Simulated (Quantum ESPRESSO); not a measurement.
# Phonon branches of Li

Li in the cubic space group Im3̄m; a = 3.363 Å. The plot shows phonons computed with LDA in Quantum ESPRESSO by density-functional perturbation theory on 6 × 6 × 6 wavevectors (a plane-wave cutoff of 1007 eV and 18 × 18 × 18 k-points).

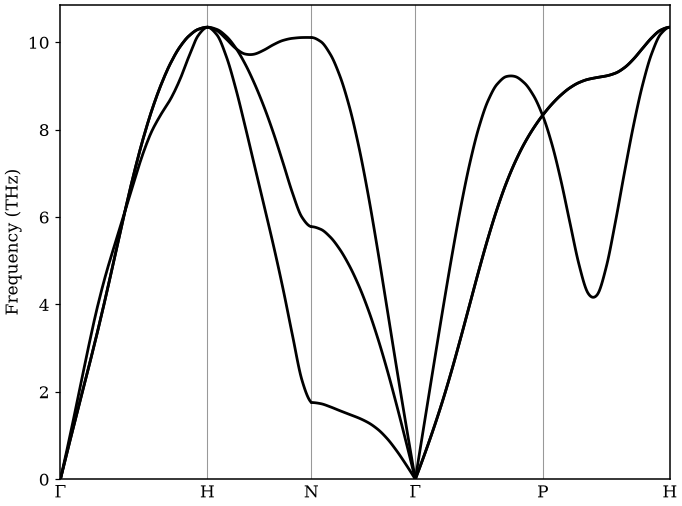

**What is the highest frequency on the path, in THz and in meV?** 10.35 THz, which is 42.8 meV.

**What do the slopes of the acoustic branches at Γ tell?** The slopes of the acoustic branches next to Γ give speeds of sound towards H of 4.6 km/s for the two transverse waves and 5.1 km/s for the longitudinal one.

**How many atoms does the primitive cell hold, judging by the number of branches?** One: there are 3 branches, three for each atom.

**Which of the acoustic branches coincide along a line from Γ?** Along Γ–P, for example, the two lowest branches coincide: they are the transverse acoustic pair, which reaches 8.33 THz at P.

Wall times in the study that this comes from, which may hold more runs than are used here (LDA, Li, 1 atom, cutoff 1006.8 eV), all on 16 MPI ranks of Arm Neoverse V2, shared host:

| program | run | k-mesh | q-mesh | wall time |
| --- | --- | --- | --- | --- |
| Quantum ESPRESSO's pw.x | SCF | 18×18×18 | – | 1.6 s |
| Quantum ESPRESSO's ph.x | phonons by linear response | 18×18×18 | 6×6×6 | 6.4 min |
| Quantum ESPRESSO's epw.x | Wannier functions and couplings on the coarse meshes | 12×12×12 | 6×6×6 | 9.3 min |

Each time is that of one step. Some steps read the files of earlier runs, which need not all be listed here.

[This study's Quantum ESPRESSO runs used version 7.5.]
